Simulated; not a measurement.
# The crystal structure of Sr₂TaGaO₆

Sr₂TaGaO₆ (space group I4/m, No. 87), a = 5.483 Å and c = 7.854 Å. This is the relaxed structure, by LDA.

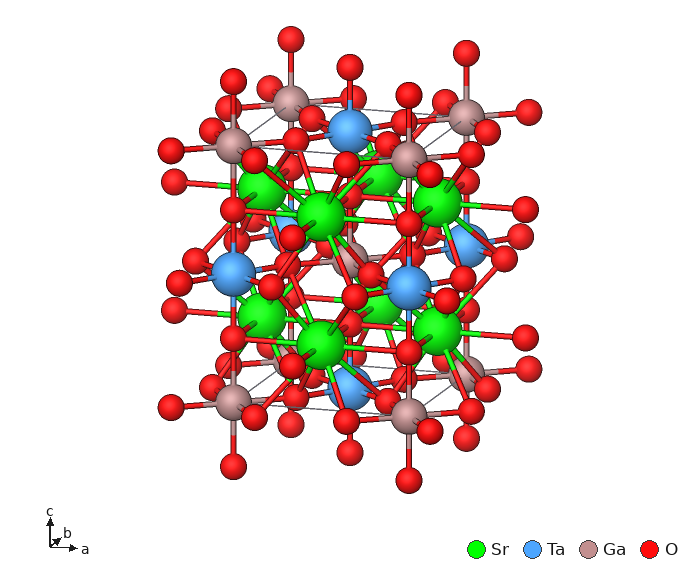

Atoms beyond the cell are drawn where they complete the neighbours of those inside.

Around each Sr lie twelve O, at the corners of a distorted cuboctahedron, eight at 2.57–2.74 Å and four at 2.96 Å. Each Ta has six O neighbours, 1.96 Å away, at the corners of a regular octahedron. Around each Ga lie six O, at the corners of an octahedron, 1.95–1.96 Å away. The SrO₁₂ cuboctahedra share faces and corners with one another. No two TaO₆ octahedra have an atom in common. Each O is bound to one Ga, four Sr and one Ta. Taken together, the bonds run through the whole crystal in three dimensions.

The conventional cell holds 2 formula units in 236.1 Å³, which makes a density of 7.34 g/cm³.

Measured cost: 38 s on 4 threads of Arm Neoverse V1, shared host (cell relaxation, LDA, Sr2TaGaO6, 10 atoms, k-mesh 6×6×6, cutoff 420 eV).
